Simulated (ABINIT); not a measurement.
# Bands of AlP along high-symmetry lines

AlP, hexagonal, space group P6₃mc (No. 186), a = 3.863 Å and c = 6.341 Å. The plot shows bands taken from an LDA calculation by ABINIT (a plane-wave cutoff of 490 eV). Dots are the computed points. Zero is the top of the valence band.

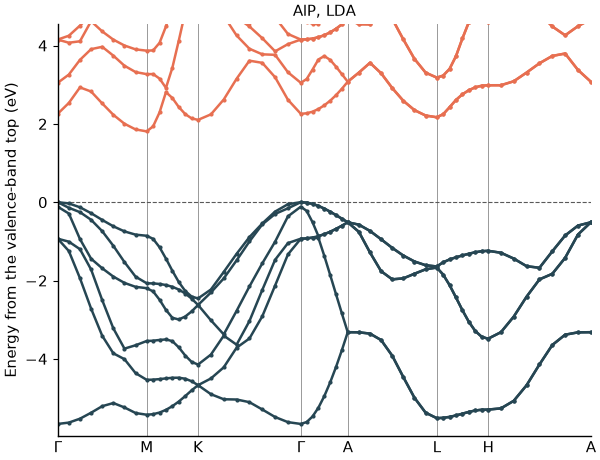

On the lines shown, the highest filled state is at Γ, the lowest empty one at M. That makes an indirect gap of 1.81 eV. Vertical transitions start at 2.26 eV, at Γ. The uppermost set of filled bands, six in number, spans 5.7 eV on these lines. Gaps from LDA tend to fall short of measured ones, often by a third or more. This is not the usual form of AlP, which has the space group F4̄3m.

| point | highest filled (eV) | lowest empty (eV) | difference (eV) |
| --- | --- | --- | --- |
| Γ | 0.00 | 2.26 | 2.26 |
| M | −0.86 | 1.81 | 2.67 |
| K | −2.46 | 2.10 | 4.56 |
| A | −0.51 | 3.08 | 3.59 |
| L | −1.64 | 2.17 | 3.81 |
| H | −1.24 | 2.99 | 4.23 |

Measured cost of this study's runs, whether or not they are used above (ABINIT, LDA, AlP, 4 atoms, cutoff 18 Ha), all on 1 thread of Arm Neoverse V1, shared host:

| run | k-mesh | wall time |
| --- | --- | --- |
| SCF | 6×6×4 | 18 s |
| bands | – | 36 s |

Each time is that of one step. Some steps read the files of earlier runs, which need not all be listed here.
